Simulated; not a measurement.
**GdInCu4: which magnetic order is lowest**

Wanted: the moments of GdInCu4 and the energy of each order that was tried.

Program: an electronic-structure code. Level of theory: PBEsol with U = 6 eV on Gd f; plane-wave spin-polarised DFT, collinear, default PAW files, self-consistent single point. Results are calculated unless marked as measured.

### Step 1. The structure

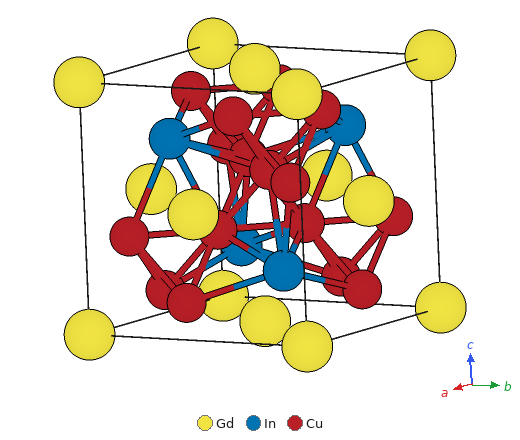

The starting structure, seen slightly off an axis (gadolinium yellow, indium blue, copper red). This picture shows the conventional cell, with its axes. Some periodic images of atoms are drawn too.

### Step 2. Start 1: ferro +

The first start has every moment pointing the same way.

Contents of input.yaml:

```yaml
crystal:
  lattice:
    - [0.0, 3.60272518, 3.60272518]
    - [3.60272518, 0.0, 3.60272518]
    - [3.60272518, 3.60272518, 0.0]
  atoms:
    - { symbol: Gd, position: [0.0, 0.0, 0.0], spin: 7.0 }
    - { symbol: In, position: [0.75, 0.75, 0.75] }
    - { symbol: Cu, position: [0.37548262, 0.37548262, 0.37548262] }
    - { symbol: Cu, position: [0.87355213, 0.37548262, 0.37548262] }
    - { symbol: Cu, position: [0.37548262, 0.37548262, 0.87355213] }
    - { symbol: Cu, position: [0.37548262, 0.87355213, 0.37548262] }
magnetization:
  spin_polarized: true
kpoints:
  mp_grid: { grid: [12, 12, 12] }
hamiltonian:
  xc: pbesol
  hubbard:
    sites: [{ species: Gd, l: f, u_eff: 6.0 }]
    projectors: ortho-atomic
scf:
  occupations: { method: fermi_dirac, width: 0.15 }
checkpoint:
  write: ground.run
  compress: false
  write_wavefunctions: false
  write_every: 100000
```

On the command line:

```
$ dft run input.yaml --threads 4 --pin off --max-ram 8192MiB --backend cpu --events-out ev --progress --plain --runs-dir out
```

Numbers of over 12 decimals in the logs are rounded to 6 here.

The program printed:

```text
band count auto-derived: 70 (N_el = 107.0; filled up to band 54; 69 by the electrons, moments and atoms)
Engine: dft, aarch64-unknown-linux-gnu
Pseudopotentials: kind: paw
Pseudopotential: Gd, paw, valence charge 18, recommended cutoff 420 eV (normal), Gd.paw
Pseudopotential: In, paw, valence charge 13, recommended cutoff 420 eV (normal), In.paw
Pseudopotential: Cu, paw, valence charge 19, recommended cutoff 420 eV (normal), Cu.paw
Functional definition: PBEsol
  exchange = pbesol_x
  correlation = pbesol_c
Crystal: 6 atoms, lattice volume = 93.524 Å³
Basis set: ecut = 420 eV, 1837 PW (Γ)
Bands: 70, of which v1, the nominal top of the filled ones, is band 54 counted from 1 (53 counted from 0)
Symmetry: 24 space group operations
Space group: F-43m (ITA 216), of the structure as read, at distance tolerance 4.5e-5 Å
Magnetic group: BNS 216.74 (UNI 1576), of the structure as read, at distance tolerance 4.5e-5 Å
k-points: 72 of 1728 (time reversal used)
Non-local potential: Gd, projectors of the file, l = 0: 3, l = 1: 2, l = 2: 2, l = 3: 3
Non-local potential: In, projectors of the file, l = 0: 2, l = 1: 2, l = 2: 2, l = 3: 2
Non-local potential: Cu, projectors of the file, l = 0: 3, l = 1: 2, l = 2: 3, l = 3: 1
PAW form: soft (Blöchl's): semilocal exchange-correlation on the pseudo side does not see the compensation charge
PAW frozen core: Gd, regenerated for the run's functional, and the local potential with it (the file was generated under x = pbe(κ = 0.804, μ = 0.219515), c = pbe(β = 0.066725))
PAW frozen core: In, regenerated for the run's functional, and the local potential with it (the file was generated under x = pbe(κ = 0.804, μ = 0.219515), c = pbe(β = 0.066725))
PAW frozen core: Cu, regenerated for the run's functional, and the local potential with it (the file was generated under x = pbe(κ = 0.804, μ = 0.219515), c = pbe(β = 0.066725))
PAW one-centre angular grid: Gd, 590 points (default); XC on 64 Gauss nodes
PAW one-centre angular grid: In, 590 points (default); XC on 64 Gauss nodes
PAW one-centre angular grid: Cu, 590 points (default); XC on 64 Gauss nodes
Initial density: superposition of atomic densities (chi_scale 0.1, normalization cell, long waves kept (reshape's long-wave potential 0.00 eV rms))
Starting moments: Σ|m| = 7 μB on 1 of 6 sites
Initial wavefunctions: pseudopotential atomic-orbital guess
Functional: x = pbesol(κ = 0.804, μ = 0.123457), c = pbesol(β = 0.046)
SCF iter   1: F=—  HF=-41127.089625 eV  |F-HF|=—  |Δ(HF+E_count)|=         —  Δρ=2.59e-1 (↑2.50e-1 ↓2.59e-1)  dr2=2.00e2  dr2_m=1.33e-1  M=7.484 μB ∫|m|=7.576 μB  β_m=0.30  ethr=3.10e-3  ⟨swp⟩=5.2  Hψ=31758  notcnv=0  defer=85
Mixer restart at iter 1: flushing history
preconditioner: auto → Kerker (q_TF=auto, 2.790 Å⁻¹)  [metal: Δε(μ)=0.003 eV  Ē_g=10.131 eV  σ=0.150 eV  W_gap=0.01  n_scr=26 (ndim 8)  ℏωp=32.8 eV  f_vac=0.000  D(μ)=9.08/eV (n_scr^D=112)]
spin=Collinear: Kerker preconditioning applied to the charge; magnetization (m = ρ↑ − ρ↓) channel mixes plain (no charge-response kernel on spin).
SCF iter   2: F=—  HF=-41115.121928 eV  |F-HF|=—  |Δ(HF+E_count)|=    1.20e1  Δρ=8.34e-2 (↑7.68e-2 ↓8.34e-2)  dr2=9.95e0  dr2_m=1.71e-1  M=7.040 μB ∫|m|=7.148 μB  β_m=0.26  ethr=3.10e-3  ⟨swp⟩=4.0  Hψ=27727  notcnv=0  defer=254
SCF iter   3: F=—  HF=-41109.993607 eV  |F-HF|=—  |Δ(HF+E_count)|=    5.13e0  Δρ=2.35e-2 (↑1.80e-2 ↓2.35e-2)  dr2=1.14e0  dr2_m=1.34e-1  M=7.070 μB ∫|m|=7.209 μB  β_m=0.40  ethr=3.10e-3  ⟨swp⟩=3.0  Hψ=22583  notcnv=0  defer=301
SCF iter   4: F=—  HF=-41109.683554 eV  |F-HF|=—  |Δ(HF+E_count)|=   3.10e-1  Δρ=1.84e-2 (↑1.67e-2 ↓1.84e-2)  dr2=9.56e-1  dr2_m=6.33e-2  M=7.100 μB ∫|m|=7.285 μB  β_m=0.70  ethr=1.06e-3  ⟨swp⟩=3.5  Hψ=21744  notcnv=0  defer=296
SCF iter   5: F=—  HF=-41110.101036 eV  |F-HF|=—  |Δ(HF+E_count)|=   4.17e-1  Δρ=1.95e-2 (↑1.95e-2 ↓1.86e-2)  dr2=9.61e-1  dr2_m=5.26e-3  M=7.076 μB ∫|m|=7.271 μB  β_m=0.69  ethr=8.94e-4  ⟨swp⟩=2.0  Hψ=17590  notcnv=0  defer=293
SCF iter   6: F=—  HF=-41110.024926 eV  |F-HF|=—  |Δ(HF+E_count)|=   7.61e-2  Δρ=1.35e-2 (↑1.30e-2 ↓1.35e-2)  dr2=5.02e-1  dr2_m=3.00e-4  M=7.079 μB ∫|m|=7.275 μB  β_m=0.85  ethr=8.94e-4  ⟨swp⟩=1.6  Hψ=12726  notcnv=0  defer=301
SCF iter   7: F=—  HF=-41109.970294 eV  |F-HF|=—  |Δ(HF+E_count)|=   5.46e-2  Δρ=6.67e-3 (↑5.69e-3 ↓6.67e-3)  dr2=1.40e-1  dr2_m=5.01e-4  M=7.080 μB ∫|m|=7.278 μB  β_m=0.82  ethr=4.69e-4  ⟨swp⟩=1.5  Hψ=10633  notcnv=0  defer=306
SCF iter   8: F=—  HF=-41109.961370 eV  |F-HF|=—  |Δ(HF+E_count)|=   8.92e-3  Δρ=4.64e-3 (↑3.89e-3 ↓4.64e-3)  dr2=7.38e-2  dr2_m=2.86e-4  M=7.082 μB ∫|m|=7.283 μB  β_m=0.70  ethr=1.31e-4  ⟨swp⟩=1.5  Hψ=11326  notcnv=0  defer=303
SCF iter   9: F=—  HF=-41109.954283 eV  |F-HF|=—  |Δ(HF+E_count)|=   7.09e-3  Δρ=2.98e-3 (↑2.57e-3 ↓2.98e-3)  dr2=3.12e-2  dr2_m=6.37e-5  M=7.083 μB ∫|m|=7.289 μB  β_m=0.57  ethr=6.89e-5  ⟨swp⟩=1.0  Hψ=10151  notcnv=0  defer=303
SCF iter  10: F=—  HF=-41109.948778 eV  |F-HF|=—  |Δ(HF+E_count)|=   5.50e-3  Δρ=1.11e-4 (↑1.11e-4 ↓1.09e-4)  dr2=4.71e-5  dr2_m=7.25e-7  M=7.086 μB ∫|m|=7.300 μB  β_m=0.79  ethr=2.92e-5  ⟨swp⟩=1.5  Hψ=11271  notcnv=0  defer=289
SCF iter  11: F=—  HF=-41109.948801 eV  |F-HF|=—  |Δ(HF+E_count)|=   2.32e-5  Δρ=4.37e-5 (↑3.30e-5 ↓4.37e-5)  dr2=6.45e-6  dr2_m=1.77e-7  M=7.087 μB ∫|m|=7.300 μB  β_m=0.89  ethr=4.40e-8  ⟨swp⟩=2.2  Hψ=18730  notcnv=0  defer=289
SCF iter  12: F=—  HF=-41109.948803 eV  |F-HF|=—  |Δ(HF+E_count)|=   1.79e-6  Δρ=3.10e-5 (↑3.10e-5 ↓2.60e-5)  dr2=2.33e-6  dr2_m=2.66e-8  M=7.087 μB ∫|m|=7.300 μB  β_m=0.88  ethr=6.03e-9  ⟨swp⟩=2.0  Hψ=15796  notcnv=0  defer=289
SCF iter  13: F=—  HF=-41109.948803 eV  |F-HF|=—  |Δ(HF+E_count)|=   1.28e-7  Δρ=3.51e-5 (↑3.51e-5 ↓3.44e-5)  dr2=2.82e-6  dr2_m=1.78e-10  M=7.087 μB ∫|m|=7.300 μB  β_m=0.66  ethr=2.18e-9  ⟨swp⟩=2.0  Hψ=17358  notcnv=0  defer=289
SCF iter  14: F=—  HF=-41109.948802 eV  |F-HF|=—  |Δ(HF+E_count)|=   5.66e-7  Δρ=6.43e-6 (↑6.43e-6 ↓6.21e-6)  dr2=1.19e-7  dr2_m=2.19e-10  M=7.086 μB ∫|m|=7.300 μB  β_m=0.79  ethr=2.18e-9  ⟨swp⟩=2.0  Hψ=13040  notcnv=0  defer=289
SCF iter  15: F=-41109.948802 eV  HF=-41109.948802 eV  |F-HF|=4.40e-8  |Δ(HF+E_count)|=   1.21e-9  Δρ=3.57e-6 (↑3.57e-6 ↓3.39e-6)  dr2=3.65e-8  dr2_m=3.00e-10  M=7.086 μB ∫|m|=7.300 μB  ethr=9.35e-11  ⟨swp⟩=2.0  Hψ=23765  notcnv=0
SCF 1 converged in 15 iterations: F = -41109.948802 eV  dr2 = 3.65e-8
  greatest PAW one-centre occupation: 1.000 electrons in one spin orbital (limit 2), on the Cu atom at site 5 (counted from 0), in its partial waves of l = 0
SCF converged after 15 iterations
Magnetization: 7.0865 μB (57.0432 up, 49.9568 down)
Absolute magnetization: 7.3000 μB (∫|ρ↑−ρ↓|, with the PAW one-centre terms)
Spin contamination: 0.0477 ħ² per cell (⟨S²⟩ above its minimum at these occupations)
Per-site moments (μB) at R_I (Å): [(7.059689, 1.232664), (-0.015222, 1.231799), (-0.015466, 1.046791), (-0.015466, 1.046791), (-0.015466, 1.046791), (-0.015466, 1.046791)]
Free energy (F): -41109.948802 eV
Harris-Foulkes:  -41109.948802 eV  (|F-HF|=4.40e-8)
Internal energy: -41109.870672 eV  (E = F + TS)
E sigma→0 (E₀):  -41109.909737 eV
Entropy (-TS):   -0.078130 eV (-13.022 meV/atom)
Fermi energy:    16.025223 eV
--- Per-component energies (eV) ---
  E_band       = -1456.174786
  E_kinetic    = 1853.940462
  E_local      = -21011.343299  (includes V_loc(G=0)·N_el)
  E_nonlocal   = 2218.238027
  E_hartree    = 9262.057473
  E_xc         = -804.705957
  E_vxc        = -818.468620  (∫ρ·V_xc dr)
  E_hubbard    = 0.121036  (on-site DFT+U / exact-exchange correction)
  E_vhub       = -20.844331  (the Hubbard potential's part of the band-sum identity)
  E_paw        = -16932.825923  (= ΣΔE_a)
  E_vpaw       = -2201.836127  (= ΣTr[D̂ρ^β])
  E_aug_tail   = 0.000945  (compensation charges beyond the density's cutoff)
  E_ewald      = -15697.075317
  E_core_change = 1.721882  (= ΣΔE_core)
  E_smearing   = -0.078130  (= −TS)
  E_closure    = -0.000000  (closes the sum)
  Σ components = -41109.948802   (vs F -41109.948802, Δ=0.00e0)
Occupation matrices written to <dir>
```

Elapsed: 41 s, on 4 threads of Arm Neoverse V2, shared host; peak memory 1.1 GiB.

In the SCF lines HF is the Harris–Foulkes energy and dr2 the Hartree energy of the density residual, in eV; the loop may stop once dr2 is under the threshold and the program's other checks hold. Hψ counts applications of the Hamiltonian.

Site moment by atom:

```tsv
atom	site moment (μB)
Gd1	7.06
In2	-0.02
Cu3	-0.02
Cu4	-0.02
Cu5	-0.02
Cu6	-0.02
```

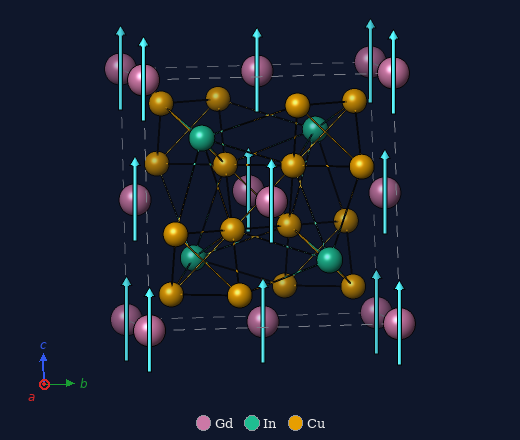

Site moment as arrows, the longest 7.06 μB. Up and down stand for the sign. Arrows give size and sign along the axis of quantisation, drawn up and down the page. Some periodic images of atoms are drawn too.

The run ends ferromagnetic, with moments up to 7.06 μB.

### Step 3. Start 2: antiferro q=(0,1/2,1/2) +−

Wavevectors q are in fractions of the reciprocal vectors of the first cell as typed.

Opposed moments come next; the k mesh has the same density, so that energies compare.

The cell is doubled to 12 atoms to hold this order.

input.yaml, the sections that differ from step 2:

```yaml
crystal:
  lattice:
    - [0.0, 3.60272518, 3.60272518]
    - [7.20545036, 0.0, 7.20545036]
    - [7.20545036, 3.60272518, 3.60272518]
  atoms:
    - { symbol: Gd, position: [0.0, 0.0, 0.0], spin: 7.0 }
    - { symbol: Gd, position: [0.0, 0.5, 0.0], spin: -7.0 }
    - { symbol: In, position: [0.75, 0.0, 0.75] }
    - { symbol: In, position: [0.75, 0.5, 0.75] }
    - { symbol: Cu, position: [0.37548262, 0.0, 0.37548262] }
    - { symbol: Cu, position: [0.37548262, 0.5, 0.37548262] }
    - { symbol: Cu, position: [0.87355213, 0.0, 0.37548262] }
    - { symbol: Cu, position: [0.87355213, 0.5, 0.37548262] }
    - { symbol: Cu, position: [0.37548262, 0.750965245, 0.87355213] }
    - { symbol: Cu, position: [0.37548262, 0.250965245, 0.87355213] }
    - { symbol: Cu, position: [0.37548262, 0.249034755, 0.37548262] }
    - { symbol: Cu, position: [0.37548262, 0.749034755, 0.37548262] }
kpoints:
  mp_grid: { grid: [12, 6, 12] }
# magnetization, hamiltonian, scf, checkpoint: as in step 2
```

The program printed:

```text
basis.fft_grid_basis auto: the FFT boxes are laid along the combinations [[1, 0, 0], [0, 1, -1], [-1, 0, 1]] of the cell's own vectors, 5.095, 5.095 and 7.205 Å long. The dense box has 36×36×50 points. Along the cell's own vectors, as sized, it would have 36×72×60, 2.40 times as many. basis.fft_grid_basis: typed keeps the cell's own vectors: state it where this run's energies or levels are differenced outside the engine with another run's, or held beside a run that keeps those vectors.
[...]
Crystal: 12 atoms, lattice volume = 187.048 Å³
Basis set: ecut = 420 eV, 3609 PW (Γ), FFT grids on a1, a2−a3, −a1+a3
Bands: 139, of which v1, the nominal top of the filled ones, is band 107 counted from 1 (106 counted from 0)
Symmetry: 8 space group operations
[...]
k-points: 100 of 864 (time reversal used)
[...]
Starting moments: Σ|m| = 14 μB on 2 of 12 sites
Starting magnetic order: antiferromagnet; a translation exchanges its spin sublattices: spin-degenerate at every k-point
[...]
SCF iter   1: F=—  HF=-82254.168052 eV  |F-HF|=—  |Δ(HF+E_count)|=         —  Δρ=2.54e-1 (↑2.54e-1 ↓2.54e-1)  dr2=4.01e2  dr2_m=2.08e-1  M=0.000 μB ∫|m|=14.872 μB  β_m=0.30  ethr=3.10e-3  ⟨swp⟩=5.0  Hψ=43433  notcnv=0  defer=316
[...]
SCF iter  15: F=-82219.905412 eV  HF=-82219.905413 eV  |F-HF|=5.74e-8  |Δ(HF+E_count)|=   8.72e-9  Δρ=2.54e-6 (↑2.54e-6 ↓2.54e-6)  dr2=5.47e-8  dr2_m=4.08e-10  M=0.000 μB ∫|m|=14.588 μB  ethr=4.67e-11  ⟨swp⟩=1.8  Hψ=38304  notcnv=0
SCF 1 converged in 15 iterations: F = -82219.905412 eV  dr2 = 5.47e-8
[...]
SCF converged after 15 iterations
Magnetization: 0.0000 μB (107.0000 up, 107.0000 down)
Absolute magnetization: 14.6231 μB (∫|ρ↑−ρ↓|, with the PAW one-centre terms)
[...]
Per-site moments (μB) at R_I (Å): [(7.075302, 1.232664), (-7.075302, 1.232664), (-4.8726758949343866e-17, 1.231799), (2.01023816190367e-16, 1.231799), (0.000966508, 1.046791), (-0.000966508, 1.046791), (0.000966508, 1.046791), (-0.000966508, 1.046791), (0.000966508, 1.046791), (-0.000966508, 1.046791), (0.000966508, 1.046791), (-0.000966508, 1.046791)]
Free energy (F): -82219.905412 eV
[...]
Internal energy: -82219.753715 eV  (E = F + TS)
E sigma→0 (E₀):  -82219.829564 eV
Entropy (-TS):   -0.151697 eV (-12.641 meV/atom)
Fermi energy:    16.030975 eV
[...]
Occupation matrices written to <dir>
```

Elapsed: 2.6 min, on 4 threads; peak memory 3.7 GiB; 10 min of CPU time.

Site moment by atom:

```tsv
atom	site moment (μB)
Gd1	7.08
Gd2	-7.08
In3	0.00
In4	0.00
Cu5	0.00
Cu6	0.00
Cu7	0.00
Cu8	0.00
Cu9	0.00
Cu10	0.00
Cu11	0.00
Cu12	0.00
```

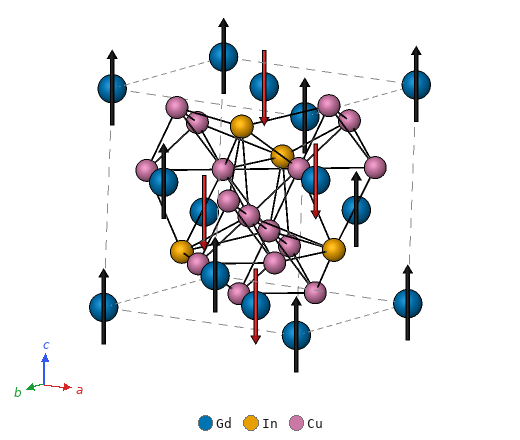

Site moment as arrows, the longest 7.08 μB. Up and down stand for the sign. Arrows give size and sign along the axis of quantisation, drawn up and down the page. The two directions have two colours. Some periodic images of atoms are drawn too.

The run ends antiferromagnetic, with moments up to 7.08 μB, 0.651 meV an atom below the first run in free energy.

### Step 4. Run 3 (antiferro q=(0,0,1/2) +−)

The density is converged from the given moments; the state reached depends on that start.

The cell is doubled to 12 atoms to hold this order.

This run holds the same structure in another cell (b 10.190 → 5.095 Å, c 8.825 → 10.190 Å, α 30.0 → 60.0°, β 54.7 → 60.0°).

input.yaml, the sections that differ from step 3:

```yaml
crystal:
  lattice:
    - [0.0, 3.60272518, 3.60272518]
    - [3.60272518, 0.0, 3.60272518]
    - [7.20545036, 7.20545036, 0.0]
  atoms:
    - { symbol: Gd, position: [0.0, 0.0, 0.0], spin: 7.0 }
    - { symbol: Gd, position: [0.0, 0.0, 0.5], spin: -7.0 }
    - { symbol: In, position: [0.75, 0.75, 0.375] }
    - { symbol: In, position: [0.75, 0.75, 0.875] }
    - { symbol: Cu, position: [0.37548262, 0.37548262, 0.18774131] }
    - { symbol: Cu, position: [0.37548262, 0.37548262, 0.68774131] }
    - { symbol: Cu, position: [0.87355213, 0.37548262, 0.18774131] }
    - { symbol: Cu, position: [0.87355213, 0.37548262, 0.68774131] }
    - { symbol: Cu, position: [0.37548262, 0.37548262, 0.436776065] }
    - { symbol: Cu, position: [0.37548262, 0.37548262, 0.936776065] }
    - { symbol: Cu, position: [0.37548262, 0.87355213, 0.18774131] }
    - { symbol: Cu, position: [0.37548262, 0.87355213, 0.68774131] }
kpoints:
  mp_grid: { grid: [12, 12, 6] }
# magnetization, hamiltonian, scf, checkpoint: as in step 3
```

The program printed:

```text
[...]
Crystal: 12 atoms, lattice volume = 187.048 Å³
Basis set: ecut = 420 eV, 3687 PW (Γ)
Bands: 139, of which v1, the nominal top of the filled ones, is band 107 counted from 1 (106 counted from 0)
Symmetry: 6 space group operations
[...]
k-points: 98 of 864 (time reversal used)
[...]
Starting moments: Σ|m| = 14 μB on 2 of 12 sites
[...]
Free energy (F): -82219.905478 eV
[...]
Internal energy: -82219.755428 eV  (E = F + TS)
E sigma→0 (E₀):  -82219.830453 eV
Entropy (-TS):   -0.150050 eV (-12.504 meV/atom)
Fermi energy:    16.035795 eV
[...]
Occupation matrices written to <dir>
[key lines of the parts left out:]
SCF converged after 17 iterations
Magnetization: 0.0000 μB (107.0000 up, 107.0000 down)
```

The job ended after 2.7 min (4 threads; peak memory 3.7 GiB).

Site moment by atom:

```tsv
atom	site moment (μB)
Gd1	7.08
Gd2	-7.08
In3	0.00
In4	0.00
Cu5	0.00
Cu6	0.00
Cu7	0.00
Cu8	0.00
Cu9	0.01
Cu10	-0.01
Cu11	0.00
Cu12	0.00
```

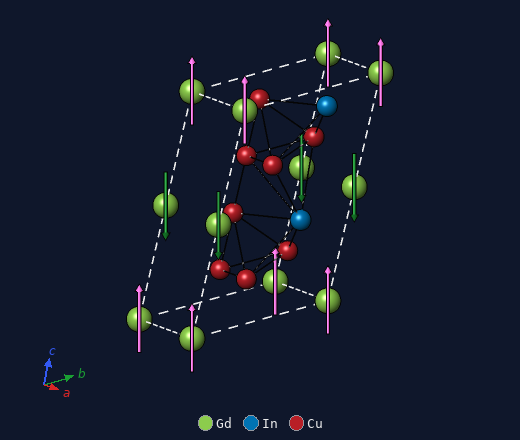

Site moment as arrows, the longest 7.08 μB. Up and down stand for the sign. Arrows give size and sign along the axis of quantisation, drawn up and down the page. The two directions have two colours. Some periodic images of atoms are drawn too.

The run ends antiferromagnetic, with moments up to 7.08 μB, 0.656 meV an atom below the first run in free energy.

### Step 5. Energies of the orders

Lowest of the starts tried; no proof of the ground state. Ranking, by row:

```tsv
typed order	final state	order kept	energy over the lowest (meV an atom)	energy (meV a magnetic atom)	largest moment (μB)	net moment (μB a cell)	atoms
antiferro q=(0,0,1/2) +-	antiferromagnetic	yes	0	0	7.076	0	12
antiferro q=(0,1/2,1/2) +-	antiferromagnetic	yes	0.005	0.033	7.075	0	12
ferro +	ferromagnetic	yes	0.656	3.937	7.06	7.087	6
```

### Step 6. What came out

| Property | Result |
| --- | --- |
| lowest state found | antiferromagnetic (typed antiferro q=(0,0,1/2) +−) |
| largest site moment in that state | 7.08 μB |
| net moment a cell in that state | 0 μB |
| next state | antiferromagnetic, 0.0327 meV a magnetic atom higher |

In words: Of the runs that finished, the antiferromagnetic state from the start «antiferro q=(0,0,1/2) +−» lies lowest, with moments up to 7.08 μB, 0.033 meV a magnetic atom below the next, another antiferromagnetic state. The two lowest states lie so close that the mesh, the functional or spin–orbit coupling could swap them. The moments on Gd change by no more than 1 % between the orders, so they keep their size. These are free energies at a smearing of 0.15 eV; extrapolated to zero width the step to the next state is 0.445 meV a magnetic atom.

**Limits.** Only free energies at a smearing of 0.15 eV are compared; with states at the Fermi level the differences shift at zero width. Only 3 distinct end states were reached, which is no proof of the ground state: further patterns and wavevectors are not in the ranking. The cell is a computed entry of a database, at its computed volume; whether it is the phase that this substance takes at low temperature was not checked, so the results belong to this structure alone. The 4f shell is half filled, so it carries no orbital moment to first order.

[Logs and program files are shortened in this print: banners, set-up blocks, solver, clock and traceback lines can be left out without a mark of their own.]

[Logs are printed without paths, hosts, clocks, repeated set-up lines and the standing remarks that a program may print on its own settings, such as how far it seeks lower states.]

[Hosts, paths, dates, database ids (printed as entryN), source tags and the programs' standing remarks are cut or masked in the printed files.]

[Where a cell is said to come from a database of computed structures, the database is the Materials Project.]
